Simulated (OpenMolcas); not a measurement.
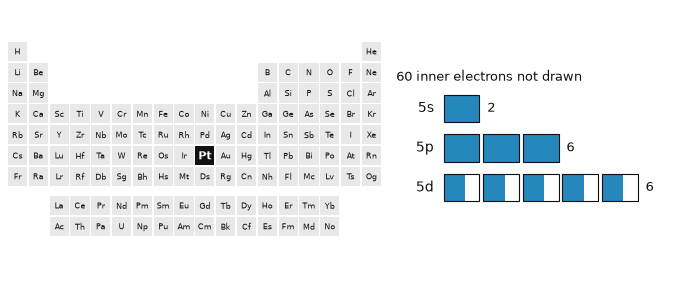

Left, the place of platinum in the periodic table; right, the outer shells of the leading configuration of the lowest level: a box for each of the 2l + 1 orbitals, shaded by the share of the shell that is filled, with the electron count at the right.

## Pt⁴⁺: multiconfigurational calculation (part 1 of 2)

- system: Pt⁴⁺.
- method: state-averaged CASSCF, active space 6 electrons in the shell 5d, basis ANO-RCC-VDZ, DKH2 scalar Hamiltonian, spin-orbit coupling by RASSI with atomic mean-field integrals (OpenMolcas)

**Input**
```
&GATEWAY
Coord
1

Pt 0.0 0.0 0.0
Basis=ANO-RCC-VDZ
Group=XYZ
NoMove
AngMom=0.0 0.0 0.0
AMFI
&SEWARD
&RASSCF
FileOrb=start.orb
Symmetry=1
Spin=5
nActEl=6 0 0
Inactive=15 19
Ras2=5 0
CIRoot=5 5 1
SDav=5
CIMx=300
Iter=120 100
PrWF=0.3
OrbListing=Nothing
MaxOrb=0
Atom
>>> COPY $Project.JobIph JOB001
&RASSCF
FileOrb=start.orb
Symmetry=1
Spin=3
nActEl=6 0 0
Inactive=15 19
Ras2=5 0
CIRoot=45 45 1
SDav=45
CIMx=300
Iter=120 100
PrWF=0.3
OrbListing=Nothing
MaxOrb=0
Atom
>>> COPY $Project.JobIph JOB002
&RASSCF
FileOrb=start.orb
Symmetry=1
Spin=1
nActEl=6 0 0
Inactive=15 19
Ras2=5 0
CIRoot=50 50 1
SDav=50
CIMx=300
Iter=120 100
PrWF=0.3
OrbListing=Nothing
MaxOrb=0
Atom
>>> COPY $Project.JobIph JOB003
&RASSI
NrOfJobIphs=3 5 30 13
1 2 3 4 5
1 2 3 4 5 6 7 8 9 10 11 12 13 14 15 16 17 18 19 20 21 22 23 24 25 26 27
28 29 30
1 2 3 4 5 6 7 8 9 10 11 12 13
IphNames
JOB001
JOB002
JOB003
EJob
SpinOrbit
DIPRint=1.0
SOCoupling=1000.0
Subsets=2
MEES
Property=10
'ANGMOM' 1 'ANGMOM' 2 'ANGMOM' 3 'MLTPL  1' 1 'MLTPL  1' 2 'MLTPL  1' 3
'AMFI' 1 'AMFI' 2 'AMFI' 3 'MLTPL  2' 6
SOProperty=3
'ANGMOM' 1 'ANGMOM' 2 'ANGMOM' 3
```

The file start.orb holds starting orbitals from an earlier step. A driver script formed the levels outside the program, from RASSI's spin-orbit matrix and the active-space energies, averaged over the components of each term or state.

Hardware: 1 CPU thread, shared host.

Launched with:
```bash
OMP_NUM_THREADS=1 MOLCAS_MEM=2252 MOLCAS_PROJECT=a pymolcas a.inp > a.log  # once for each step of the input, in one work folder
```

**The program's output (extracts)**
```
--- SEWARD ---
Basis set label: PT.ANO-RCC...7S6P4D1F.

      Electronic valence basis set:
      ------------------
      Associated Effective Charge  78.000000 au
      Associated Actual Charge     78.000000 au
      Nuclear Model: Point charge

      Shell  nPrim  nBasis  Cartesian Spherical Contaminant
         s      24       7        X
         p      21       6        X
         d      15       4                 X
         f      11       1                 X
                  Relativistic Douglas-Kroll-Hess integrals:
                    - DKH order of Hamiltonian: 2
                    - DKH order of Properties : 0
                  Atomic mean-field integrals
--- RASSCF ---
Wave function specifications:
      -----------------------------

      Number of closed shell electrons          68
      Number of electrons in active shells       6
      Max number of holes in RAS1 space          0
      Max nr of electrons in RAS3 space          0
      Number of inactive orbitals               34
      Number of active orbitals                  5
      Number of secondary orbitals              13
      Spin quantum number                      2.0
      State symmetry                             1
Orbital specifications:
      -----------------------

      Symmetry species                           1   2
                                                ag  au
      Frozen orbitals                            0   0
      Inactive orbitals                         15  19
      Active orbitals                            5   0
      RAS1 orbitals                              0   0
      RAS2 orbitals                              5   0
      RAS3 orbitals                              0   0
      Secondary orbitals                         7   6
      Deleted orbitals                           0   0
      Number of basis functions                 27  25
      Number of CSFs                             5
      Number of root(s) required                 5
      Iter CI   SX   CI       RASSCF       Energy    max ROT     max BLB   max BLB  Level Ln srch  Step   QN
          iter iter root      energy       change     param      element    value   shift minimum  type update
 Nr of preliminary CI iterations:   1
      Total energies have been shifted. Add               -18000.00 au
        1   1    6    0  -391.90136309    0.00E+00   1.82E-01*  16  23 1  4.57E-01*  0.00   0.00    SX    NO
        2   1    5    0  -392.34428593   -4.43E-01*  1.56E-02   18  24 2  1.50E-01*  0.00   0.00    SX    NO
        3   1    5    0  -392.35447942   -1.02E-02*  8.60E-03   16  23 1  1.62E-02*  0.00   0.00    SX    NO
        4   1    4    0  -392.35504668   -5.67E-04*  2.36E-03   19  25 2  8.08E-03*  0.00   0.00    SX    NO
        5   1    4    0  -392.35510608   -5.94E-05*  6.65E-04   17  23 2 -2.25E-03*  0.00   0.75    QN   YES
        6   1    3    0  -392.35511400   -7.92E-06*  1.15E-05   18  21 2 -3.74E-05   0.00   1.01    QN   YES
        7   1    3    0  -392.35511400   -3.13E-09   1.08E-06   18  21 2 -6.06E-06   0.00   1.13    QN   YES
      Convergence after  7 iterations
        8   1    3    0  -392.35511400   -5.09E-11   1.08E-06   15  21 1 -5.30E-08   0.00   1.13    QN   YES
      Natural orbitals and occupation numbers for root  1
      sym 1:   1.000000   2.000000   1.000000   1.000000   1.000000
      Natural orbitals and occupation numbers for root  2
      sym 1:   1.000000   1.000000   2.000000   1.000000   1.000000
      Natural orbitals and occupation numbers for root  3
      sym 1:   2.000000   1.000000   1.000000   1.000000   1.000000
::    RASSCF root number  1 Total energy: -18392.35511400
::    RASSCF root number  2 Total energy: -18392.35511400
::    RASSCF root number  3 Total energy: -18392.35511400
::    RASSCF root number  4 Total energy: -18392.35511400
::    RASSCF root number  5 Total energy: -18392.35511400
--- RASSCF ---
Wave function specifications:
      -----------------------------

      Number of closed shell electrons          68
      Number of electrons in active shells       6
      Max number of holes in RAS1 space          0
      Max nr of electrons in RAS3 space          0
      Number of inactive orbitals               34
      Number of active orbitals                  5
      Number of secondary orbitals              13
      Spin quantum number                      1.0
      State symmetry                             1
Orbital specifications:
      -----------------------

      Symmetry species                           1   2
                                                ag  au
      Frozen orbitals                            0   0
      Inactive orbitals                         15  19
      Active orbitals                            5   0
      RAS1 orbitals                              0   0
      RAS2 orbitals                              5   0
      RAS3 orbitals                              0   0
      Secondary orbitals                         7   6
      Deleted orbitals                           0   0
      Number of basis functions                 27  25
      Number of CSFs                            45
      Number of root(s) required                45
      Iter CI   SX   CI       RASSCF       Energy    max ROT     max BLB   max BLB  Level Ln srch  Step   QN
          iter iter root      energy       change     param      element    value   shift minimum  type update
 Nr of preliminary CI iterations:   1
      Total energies have been shifted. Add               -18000.00 au
        1   1    4    0  -392.22316849    0.00E+00  -6.46E-03   17  24 1 -1.21E-02*  0.00   0.00    SX    NO
        2   1    4    0  -392.22349613   -3.28E-04*  1.36E-03   17  23 2 -5.72E-03*  0.00   0.00    SX    NO
        3   1    4    0  -392.22352066   -2.45E-05*  5.72E-04   17  23 2  1.32E-03*  0.00   0.00    SX    NO
        4   1    4    0  -392.22352340   -2.74E-06*  1.85E-04   17  23 2 -5.40E-04*  0.00   0.00    SX    NO
        5   1    4    0  -392.22352372   -3.25E-07*  4.89E-05   17  23 2  1.77E-04*  0.00   0.74    QN   YES
        6   1    2    0  -392.22352377   -4.43E-08*  1.88E-07   17  20 2  1.03E-06   0.00   1.00    QN   YES
        7   1    2    0  -392.22352377    7.28E-12   2.08E-08   15  21 1  1.69E-07   0.00   0.05    QN   YES
      Convergence after  7 iterations
        8   1    2    0  -392.22352377   -3.64E-12   2.08E-08   15  21 1  5.52E-08   0.00   0.05    QN   YES
      Natural orbitals and occupation numbers for root  1
      sym 1:   1.409409   1.010262   1.550592   0.926236   1.103501
      Natural orbitals and occupation numbers for root  2
      sym 1:   1.549437   1.176746   1.316859   0.905497   1.051462
      Natural orbitals and occupation numbers for root  3
      sym 1:   1.513763   0.810374   1.310700   1.148707   1.216455
::    RASSCF root number  1 Total energy: -18392.26777806
::    RASSCF root number  2 Total energy: -18392.26777806
::    RASSCF root number  3 Total energy: -18392.26777806
::    RASSCF root number  4 Total energy: -18392.26777806
::    RASSCF root number  5 Total energy: -18392.26777806
::    RASSCF root number  6 Total energy: -18392.26777806
::    RASSCF root number  7 Total energy: -18392.26777806
::    RASSCF root number  8 Total energy: -18392.26777806
::    RASSCF root number  9 Total energy: -18392.26777806
::    RASSCF root number 10 Total energy: -18392.26777806
::    RASSCF root number 11 Total energy: -18392.26777806
::    RASSCF root number 12 Total energy: -18392.25657499
::    RASSCF root number 13 Total energy: -18392.25657499
::    RASSCF root number 14 Total energy: -18392.25657499
::    RASSCF root number 15 Total energy: -18392.25473369
::    RASSCF root number 16 Total energy: -18392.25473369
::    RASSCF root number 17 Total energy: -18392.25473369
::    RASSCF root number 18 Total energy: -18392.25473369
::    RASSCF root number 19 Total energy: -18392.25473369
::    RASSCF root number 20 Total energy: -18392.25473369
::    RASSCF root number 21 Total energy: -18392.25473369
::    RASSCF root number 22 Total energy: -18392.24652266
::    RASSCF root number 23 Total energy: -18392.24652266
::    RASSCF root number 24 Total energy: -18392.24652266
::    RASSCF root number 25 Total energy: -18392.24652266
::    RASSCF root number 26 Total energy: -18392.24652266
::    RASSCF root number 27 Total energy: -18392.24652266
::    RASSCF root number 28 Total energy: -18392.24652266
::    RASSCF root number 29 Total energy: -18392.24652266
::    RASSCF root number 30 Total energy: -18392.24652266
--- RASSCF ---
Wave function specifications:
      -----------------------------

      Number of closed shell electrons          68
      Number of electrons in active shells       6
      Max number of holes in RAS1 space          0
      Max nr of electrons in RAS3 space          0
      Number of inactive orbitals               34
      Number of active orbitals                  5
      Number of secondary orbitals              13
      Spin quantum number                      0.0
      State symmetry                             1
Orbital specifications:
      -----------------------

      Symmetry species                           1   2
                                                ag  au
      Frozen orbitals                            0   0
      Inactive orbitals                         15  19
      Active orbitals                            5   0
      RAS1 orbitals                              0   0
      RAS2 orbitals                              5   0
      RAS3 orbitals                              0   0
      Secondary orbitals                         7   6
      Deleted orbitals                           0   0
      Number of basis functions                 27  25
      Number of CSFs                            50
      Number of root(s) required                50
      Iter CI   SX   CI       RASSCF       Energy    max ROT     max BLB   max BLB  Level Ln srch  Step   QN
          iter iter root      energy       change     param      element    value   shift minimum  type update
 Nr of preliminary CI iterations:   1
      Total energies have been shifted. Add               -18000.00 au
        1   1    4    0  -392.15790643    0.00E+00  -3.08E-03   18  25 1 -5.79E-03*  0.00   0.00    SX    NO
        2   1    4    0  -392.15798846   -8.20E-05*  6.49E-04   17  23 2 -2.87E-03*  0.00   0.00    SX    NO
        3   1    4    0  -392.15799463   -6.17E-06*  2.74E-04   17  23 2  6.64E-04*  0.00   0.00    SX    NO
        4   1    4    0  -392.15799532   -6.90E-07*  8.86E-05   17  23 2 -2.72E-04*  0.00   0.00    SX    NO
        5   1    4    0  -392.15799540   -8.23E-08*  2.35E-05   17  23 2  8.92E-05   0.00   0.74    QN   YES
        6   1    2    0  -392.15799541   -1.13E-08* -8.98E-08   17  20 2  5.34E-07   0.00   1.00    QN   YES
        7   1    2    0  -392.15799541    1.82E-11   1.02E-08   15  21 1  8.67E-08   0.00   0.01    QN   YES
      Convergence after  7 iterations
        8   1    2    0  -392.15799541   -2.55E-11   1.02E-08   15  21 1  2.83E-08   0.00   0.01    QN   YES
      Natural orbitals and occupation numbers for root  1
      sym 1:   1.620681   0.943123   0.807683   1.112827   1.515685
      Natural orbitals and occupation numbers for root  2
      sym 1:   1.078874   1.126093   1.902397   0.942150   0.950487
      Natural orbitals and occupation numbers for root  3
      sym 1:   0.880229   1.421775   0.926485   1.118562   1.652950
::    RASSCF root number  1 Total energy: -18392.22420858
::    RASSCF root number  2 Total energy: -18392.22420858
::    RASSCF root number  3 Total energy: -18392.22420858
::    RASSCF root number  4 Total energy: -18392.22420858
::    RASSCF root number  5 Total energy: -18392.22420858
::    RASSCF root number  6 Total energy: -18392.22420858
::    RASSCF root number  7 Total energy: -18392.22420858
::    RASSCF root number  8 Total energy: -18392.22420858
::    RASSCF root number  9 Total energy: -18392.22420858
::    RASSCF root number 10 Total energy: -18392.22420858
::    RASSCF root number 11 Total energy: -18392.22420858
::    RASSCF root number 12 Total energy: -18392.22420858
::    RASSCF root number 13 Total energy: -18392.22420858
::    RASSCF root number 14 Total energy: -18392.21601722
::    RASSCF root number 15 Total energy: -18392.21601722
::    RASSCF root number 16 Total energy: -18392.21601722
::    RASSCF root number 17 Total energy: -18392.21601722
::    RASSCF root number 18 Total energy: -18392.21601722
::    RASSCF root number 19 Total energy: -18392.21601722
::    RASSCF root number 20 Total energy: -18392.21601722
::    RASSCF root number 21 Total energy: -18392.21601722
::    RASSCF root number 22 Total energy: -18392.21601722
::    RASSCF root number 23 Total energy: -18392.19374051
::    RASSCF root number 24 Total energy: -18392.18482514
::    RASSCF root number 25 Total energy: -18392.18482514
::    RASSCF root number 26 Total energy: -18392.18482514
::    RASSCF root number 27 Total energy: -18392.18482514
::    RASSCF root number 28 Total energy: -18392.18482514
::    RASSCF root number 29 Total energy: -18392.16059569
::    RASSCF root number 30 Total energy: -18392.16059569
```

(Continued in part 2.) Outcome of the run: converged.

The OpenMolcas run behind this needed 14 s on one thread (processor not recorded).
